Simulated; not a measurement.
## Run report: C₄H₁₄Al₂FN, geometry relaxation (part 1 of 2)

The run: geometry relaxation of C₄H₁₄Al₂FN. Method and program: RKS PBE0-D4/def2-SVP.

The input holds or restrains some coordinates. Figures and captions count atoms from 1; the log counts them from 0 in places.

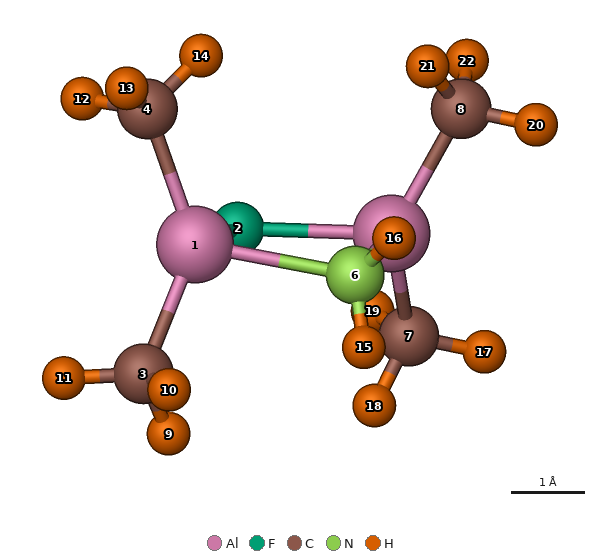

The starting structure (ball-and-stick view, seen at a tilt; atoms are numbered from 1 in the order of the input). Sticks mark near contacts. Bond lengths as drawn: Al–C 1.98 to 1.99 Å, Al–F 2.11 Å, Al–N 2.24 Å, C–H 1.09 to 1.10 Å and H–N 1.01 to 1.02 Å.

## Input
```yaml
crystal:
  periodic: [false, false, false]
  atoms:
    - {symbol: Al, position_ang: [-1.284200, -0.941500, 0.521300]}
    - {symbol: F, position_ang: [-0.298900, -0.496700, -1.292500]}
    - {symbol: C, position_ang: [-0.919900, -2.713800, 1.342200]}
    - {symbol: C, position_ang: [-2.954400, 0.045000, 0.104300]}
    - {symbol: Al, position_ang: [1.239400, 0.835400, -0.727300]}
    - {symbol: N, position_ang: [0.494300, 0.186100, 1.281700]}
    - {symbol: C, position_ang: [2.734100, -0.140000, -1.593400]}
    - {symbol: C, position_ang: [0.783800, 2.767200, -0.643500]}
    - {symbol: H, position_ang: [0.041500, -3.139400, 1.042300]}
    - {symbol: H, position_ang: [-0.886700, -2.598500, 2.431600]}
    - {symbol: H, position_ang: [-1.680400, -3.469500, 1.136000]}
    - {symbol: H, position_ang: [-3.466200, -0.463600, -0.720700]}
    - {symbol: H, position_ang: [-3.679900, 0.123800, 0.917200]}
    - {symbol: H, position_ang: [-2.742300, 1.059400, -0.247500]}
    - {symbol: H, position_ang: [1.108000, -0.472600, 1.750700]}
    - {symbol: H, position_ang: [0.332100, 0.951800, 1.925800]}
    - {symbol: H, position_ang: [3.702300, 0.363500, -1.551200]}
    - {symbol: H, position_ang: [2.874300, -1.153000, -1.206100]}
    - {symbol: H, position_ang: [2.488200, -0.252200, -2.656200]}
    - {symbol: H, position_ang: [1.545900, 3.289500, -0.055900]}
    - {symbol: H, position_ang: [-0.175400, 2.945700, -0.148000]}
    - {symbol: H, position_ang: [0.744200, 3.273300, -1.610900]}
basis:
  gaussian: {orbitals: def2-SVP}
hamiltonian: {xc: pbe0, dispersion: d4}
relax: {f_tol: 0.04, max_steps: 150, escape_saddle: false, constraints: [{distance: [0, 5]}, {distance: [1, 4]}, {distance: [0, 1]}, {distance: [4, 5]}]}
```

Run as:
```bash
dft run in.yaml --threads 4 --pin off --events-out ev --progress --plain --max-ram 66560MiB --backend cuda --devices 0, --max-vram 37GiB
```

## Output
```
Functional definition: PBE0
  name "PBE0"
  cite "Adamo & Barone, J. Chem. Phys. 110, 6158 (1999) doi:10.1063/1.478522"
  cite "Perdew, Burke & Ernzerhof, Phys. Rev. Lett. 77, 3865 (1996) doi:10.1103/PhysRevLett.77.3865"
  parent pbe
  parameter a = 0.25
  parameter kappa = 0.804
  parameter beta = 0.06672455060314922
  exchange = (1 - a)*pbe_x(kappa = kappa, mu = beta*pi^2/3) + a*exact_x
  correlation = pbe_c(beta = beta)
2046 factors; integrals over basis functions are off by at most 4.0e-4 eV
mean field evaluation 1: about -21734.0022 eV, gradient 9.7e1 eV
mean field evaluation 2: about -21725.4621 eV, gradient 1.1e2 eV
mean field evaluation 4: about -21755.4758 eV, gradient 4.2e0 eV
mean field evaluation 8: about -21755.5409 eV, gradient 1.6e-1 eV
mean field evaluation 16: about -21755.5409 eV, gradient 2.2e-5 eV
mean field -21755.54093231 eV, -799.5013828272 hartree, gradient 2.2e-5 eV, S^2 0.000000; 0 other end points of the search recorded, 0 dependent functions left out
the calculation of the forces begins
reference -21755.54097469 eV, -799.5013843844 hartree; 40, 40 occupied and 150, 150 virtual orbitals, 2046 factors
relax step   1: F+E_penalty+E_count = -21755.94943179 eV  Δ(F+E_penalty+E_count) = +0.000e0 eV  max|allowed force component| = 6.319e-1 eV/Å  Δτ_max = 0.0000 Å  (27 SCF iters, accepted)
  distance Al 0 - N 5 held at 2.238918 Å   reaction = +1.8645e0 eV/Å
  distance F 1 - Al 4 held at 2.111944 Å   reaction = +1.7587e0 eV/Å
  distance Al 0 - F 1 held at 2.111524 Å   reaction = +1.8058e0 eV/Å
  distance Al 4 - N 5 held at 2.238938 Å   reaction = +1.9537e0 eV/Å
these checks for a lower state are left out or cut short: starts, cluster_reference, orbital_swaps, neighbouring_geometries, increment
2046 factors; integrals over basis functions are off by at most 4.1e-4 eV
mean field -21755.68086835 eV, -799.5065253819 hartree, gradient 2.4e-5 eV, S^2 0.000000; 0 other end points of the search recorded, 0 dependent functions left out
[... from here on the field's lines of each further geometry are left out, up to the last ...]
relax step   2: F+E_penalty+E_count = -21756.09543700 eV  Δ(F+E_penalty+E_count) = -1.460e-1 eV  max|allowed force component| = 3.372e-1 eV/Å  Δτ_max = 0.1949 Å  (27 SCF iters, accepted)
relax step   3: F+E_penalty+E_count = -21756.17711274 eV  Δ(F+E_penalty+E_count) = -8.168e-2 eV  max|allowed force component| = 1.963e-1 eV/Å  Δτ_max = 0.1813 Å  (27 SCF iters, accepted)
relax step   4: F+E_penalty+E_count = -21756.22378389 eV  Δ(F+E_penalty+E_count) = -4.667e-2 eV  max|allowed force component| = 2.504e-1 eV/Å  Δτ_max = 0.1937 Å  (27 SCF iters, accepted)
relax step   5: F+E_penalty+E_count = -21756.24586183 eV  Δ(F+E_penalty+E_count) = -2.208e-2 eV  max|allowed force component| = 2.798e-1 eV/Å  Δτ_max = 0.1756 Å  (27 SCF iters, accepted)
relax step   6: F+E_penalty+E_count = -21756.25433703 eV  Δ(F+E_penalty+E_count) = -8.475e-3 eV  max|allowed force component| = 2.036e-1 eV/Å  Δτ_max = 0.0876 Å  (28 SCF iters, accepted)
relax step   7: F+E_penalty+E_count = -21756.25967954 eV  Δ(F+E_penalty+E_count) = -5.343e-3 eV  max|allowed force component| = 1.015e-1 eV/Å  Δτ_max = 0.0843 Å  (28 SCF iters, accepted)
the calculation of the forces begins
reference -21755.84544910 eV, -799.5125736129 hartree; 40, 40 occupied and 150, 150 virtual orbitals, 2046 factors
relax step   8: F+E_penalty+E_count = -21756.26114196 eV  Δ(F+E_penalty+E_count) = -1.462e-3 eV  max|allowed force component| = 2.950e-2 eV/Å  Δτ_max = 0.0454 Å  (29 SCF iters, accepted)
```

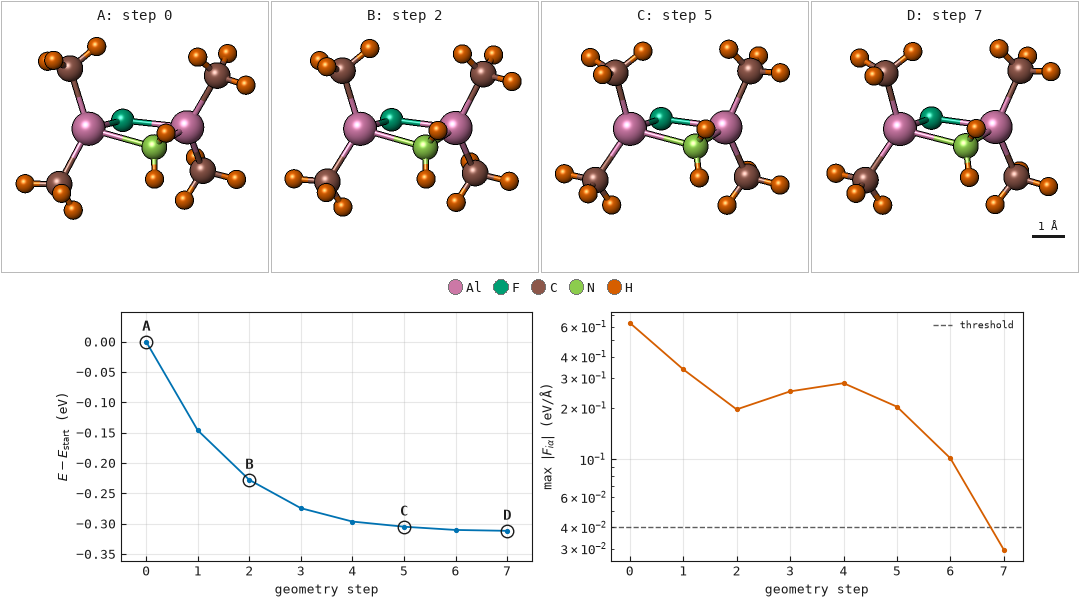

Frames of the restrained relaxation (ball-and-stick view, seen at a tilt) above the curves, on which the letters mark them (the first geometry is step 0 here and step 1 in the log).

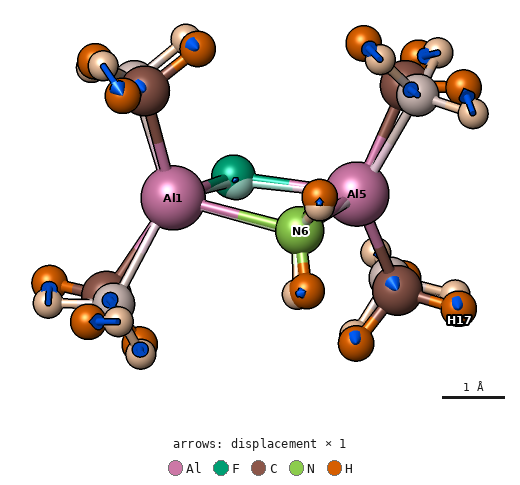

Start (faint) and end (solid) with the displacements as blue arrows, at true length (ball-and-stick view, seen at a tilt). The two geometries are laid on each other by the best rigid fit. The atom that moves furthest after the best rigid fit is H13 (0.88 Å). Largest moves by element: H 0.88 Å, C 0.60 Å, F 0.09 Å, N 0.07 Å, Al 0.06 Å. Distances before and after: Al1–C3 1.987 → 1.946 Å, Al1–C4 1.984 → 1.947 Å, C3–H11 1.092 → 1.103 Å, C3–H10 1.096 → 1.103 Å. Among the angles that change: C3–Al1–N6 99.4° → 110.5°, F2–Al1–C4 96.2° → 107.0°, C4–Al1–N6 119.3° → 108.5°. Over 7 geometry steps the energy falls by 0.312 eV. The largest force component left free by the constraints goes from 0.63 to 0.03 eV/Å. (Atoms are counted from 1 in the order of the input.)

```
  distance Al 0 - N 5 held at 2.238918 Å   reaction = +1.9405e0 eV/Å
  distance F 1 - Al 4 held at 2.111944 Å   reaction = +1.8948e0 eV/Å
  distance Al 0 - F 1 held at 2.111524 Å   reaction = +1.8970e0 eV/Å
  distance Al 4 - N 5 held at 2.238938 Å   reaction = +1.9433e0 eV/Å
2046 factors; integrals over basis functions are off by at most 4.4e-4 eV
mean field -21755.84540731 eV, -799.5125720769 hartree, gradient 8.8e-6 eV, S^2 0.000000; 1 other end points of the search recorded, 0 dependent functions left out
the calculation of the forces begins
reference -21755.84544910 eV, -799.5125736129 hartree; 40, 40 occupied and 150, 150 virtual orbitals, 2046 factors
Total energy: -21756.26118376 eV, -799.5278515797 hartree
Atom 0 at    -1.242703    -0.914843     0.525074 Å, force     2.306709     1.404912    -1.015308 eV/Å
Atom 1 at    -0.370441    -0.487603    -1.349802 Å, force     0.611897     0.779433     2.203323 eV/Å
Atom 2 at    -0.996119    -2.815212     0.866441 Å, force    -0.005647    -0.009492    -0.016764 eV/Å
Atom 3 at    -2.839412     0.188951     0.674633 Å, force    -0.009449    -0.008206     0.016867 eV/Å
Atom 4 at     1.199027     0.797767    -0.762517 Å, force    -1.999176    -1.652524     1.268349 eV/Å
Atom 5 at     0.504998     0.253461     1.295371 Å, force    -0.911921    -0.529264    -2.438351 eV/Å
Atom 6 at     2.872869    -0.107129    -1.172485 Å, force     0.029504     0.005824    -0.001258 eV/Å
Atom 7 at     0.626595     2.614956    -1.163502 Å, force     0.000046    -0.014400    -0.013939 eV/Å
Atom 8 at     0.014720    -3.150188     0.582364 Å, force    -0.006690     0.003199     0.004773 eV/Å
Atom 9 at    -1.142679    -3.058703     1.932265 Å, force     0.000595     0.003171     0.001856 eV/Å
Atom 10 at    -1.717527    -3.422204     0.293967 Å, force     0.012650     0.002420     0.004713 eV/Å
Atom 11 at    -3.636002    -0.153015    -0.006070 Å, force    -0.006671    -0.002670    -0.009791 eV/Å
Atom 12 at    -3.254646     0.161965     1.696515 Å, force     0.002750     0.004465    -0.003248 eV/Å
Atom 13 at    -2.626378     1.242008     0.429219 Å, force     0.000262    -0.001342    -0.004087 eV/Å
Atom 14 at     1.171806    -0.306049     1.826126 Å, force     0.010146     0.008691    -0.002985 eV/Å
Atom 15 at     0.247699     1.057389     1.867128 Å, force    -0.008616    -0.007107     0.007031 eV/Å
Atom 16 at     3.739943     0.437563    -0.759772 Å, force    -0.024116    -0.017969    -0.006599 eV/Å
Atom 17 at     2.895396    -1.131000    -0.764279 Å, force    -0.006161     0.019161    -0.008987 eV/Å
Atom 18 at     3.028561    -0.183800    -2.261641 Å, force     0.003064    -0.003148     0.006404 eV/Å
Atom 19 at     1.251580     3.363650    -0.649187 Å, force     0.010984     0.008009     0.012003 eV/Å
Atom 20 at    -0.418060     2.784123    -0.856697 Å, force    -0.006451     0.003342     0.003464 eV/Å
Atom 21 at     0.690572     2.827814    -2.243251 Å, force    -0.003709     0.003496    -0.007465 eV/Å
Dipole moment:     0.161252     0.127576     0.475810 e Å
```

## Trajectory as extended XYZ (Å, eV, eV/Å), 8 frames, from step=1 to step=8
```
22
Properties=species:S:1:pos:R:3:forces:R:3 step=1 energy=-21755.94943
Al   -1.2842   -0.9415    0.5213    2.3105   1.3344  -1.0021
F    -0.2989   -0.4967   -1.2925    0.3959   0.7177   1.9154
C    -0.9199   -2.7138    1.3422   -0.3094   0.4963  -0.3637
C    -2.9544    0.0450    0.1043    0.4755  -0.3248   0.3071
Al    1.2394    0.8354   -0.7273   -1.9551  -1.7082   1.1753
N     0.4943    0.1861    1.2817   -0.8112  -0.4049  -2.4772
C     2.7341   -0.1400   -1.5934   -0.3754   0.4274   0.2988
C     0.7838    2.7672   -0.6435    0.1365  -0.6319  -0.2533
H     0.0415   -3.1394    1.0423    0.2991  -0.0088  -0.1621
H    -0.8867   -2.5985    2.4316   -0.0027   0.1077   0.2746
H    -1.6804   -3.4695    1.1360   -0.2718  -0.2272  -0.1132
H    -3.4662   -0.4636   -0.7207   -0.0581  -0.1884  -0.2021
H    -3.6799    0.1238    0.9172   -0.1647  -0.0126   0.3057
H    -2.7423    1.0594   -0.2475    0.1627   0.2250  -0.0500
H     1.1080   -0.4726    1.7507    0.0948  -0.1765   0.1826
H     0.3321    0.9518    1.9258   -0.0165   0.2594   0.1264
H     3.7023    0.3635   -1.5512    0.2802   0.2137   0.0751
H     2.8743   -1.1530   -1.2061   -0.0686  -0.2343   0.1992
H     2.4882   -0.2522   -2.6562   -0.1240   0.0103  -0.2314
H     1.5459    3.2895   -0.0559    0.2553   0.0986   0.1963
H    -0.1754    2.9457   -0.1480   -0.2551  -0.0722   0.1299
H     0.7442    3.2733   -1.6109    0.0021   0.0994  -0.3313
```

Time and hardware: the PBE0-D4/def2-SVP run behind this (22 atoms in its input) took 19 s of wall time on one NVIDIA H100 GPU, with 4 threads of AMD EPYC 7R13. The host and GPU were shared, and the program was a development build.
